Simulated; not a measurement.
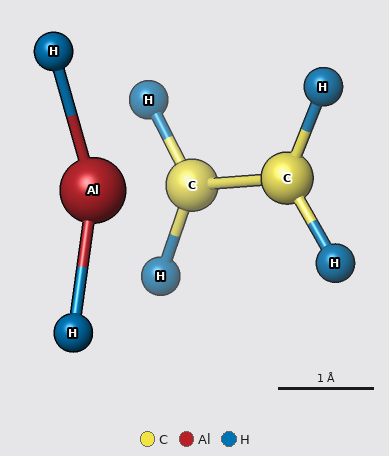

**Figure 1.** The input geometry (ball-and-stick view, seen at a tilt). Sticks mark near contacts.

## C2H6Al (charge +1): single-point calculation

The run: single-point calculation of C2H6Al, charge +1. Method and program: RKS r2SCAN-D4/def2-TZVPP.

The geometry comes from this level: PBE0-D4/def2-TZVP.

**Input file**
```yaml
crystal:
  periodic: [false, false, false]
  atoms:
    - {symbol: C, position_ang: [-1.031754, 0.161572, -0.094285]}
    - {symbol: C, position_ang: [-0.344528, -0.570619, 0.801584]}
    - {symbol: Al, position_ang: [1.302739, 0.400128, -0.686843]}
    - {symbol: H, position_ang: [-1.419170, -0.285264, -1.008349]}
    - {symbol: H, position_ang: [-1.288040, 1.200632, 0.105682]}
    - {symbol: H, position_ang: [1.809006, 1.704023, -0.003997]}
    - {symbol: H, position_ang: [1.595742, -0.661536, -1.786726]}
    - {symbol: H, position_ang: [-0.156234, -1.630246, 0.637184]}
    - {symbol: H, position_ang: [-0.024932, -0.144407, 1.751027]}
basis:
  gaussian: {orbitals: def2-TZVPP}
total_charge: 1
hamiltonian: {xc: r2scan, dispersion: d4}
```

Run as:
```bash
dft run in.yaml --threads 2 --pin off --events-out ev --progress --plain --max-ram 4352MiB
```

**Log**
```
Functional definition: r2SCAN
  name "r2SCAN"
  cite "Furness, Kaplan, Ning, Perdew & Sun, J. Phys. Chem. Lett. 11, 8208 (2020) doi:10.1021/acs.jpclett.0c02405"
  cite "Furness, Kaplan, Ning, Perdew & Sun, J. Phys. Chem. Lett. 11, 9248 (2020) doi:10.1021/acs.jpclett.0c03077"
  parent r2scan
  parameter k0 = 0.174
  parameter k1 = 0.065
  parameter a1 = 4.9479
  exchange = r2scan_x(k0 = k0, k1 = k1, a1 = a1)
  correlation = r2scan_c
983 factors; their error is unknown
mean field evaluation 1: about -8747.6765 eV, gradient 6.8e1 eV
mean field evaluation 2: about -8738.5726 eV, gradient 8.5e1 eV
mean field evaluation 4: about -8759.0229 eV, gradient 2.2e0 eV
mean field evaluation 8: about -8759.0424 eV, gradient 1.3e-1 eV
mean field evaluation 16: about -8759.0197 eV, gradient 3.1e-5 eV
mean field -8759.01974054 eV, -321.8880383881 hartree, gradient 3.1e-5 eV, S^2 0.000000; 0 other end points of the search recorded, 0 dependent functions left out
reference -8759.01975400 eV, -321.8880388827 hartree; 15, 15 occupied and 173, 173 virtual orbitals, 983 factors
Total energy: -8759.04562426 eV, -321.8889895973 hartree
```

**Results in brief**

```csv
quantity,value
outcome,converged
total energy,−8759.0456 eV
mean-field energy,−8759.0198 eV
dispersion energy,−0.0259 eV
SCF solution under orbital rotations,stable
hardware,"2 threads of Arm Neoverse V1, 23 GiB of memory available, shared host"
wall time,3.9 s (CPU time 7.2 s)
peak memory,0.2 GiB
```
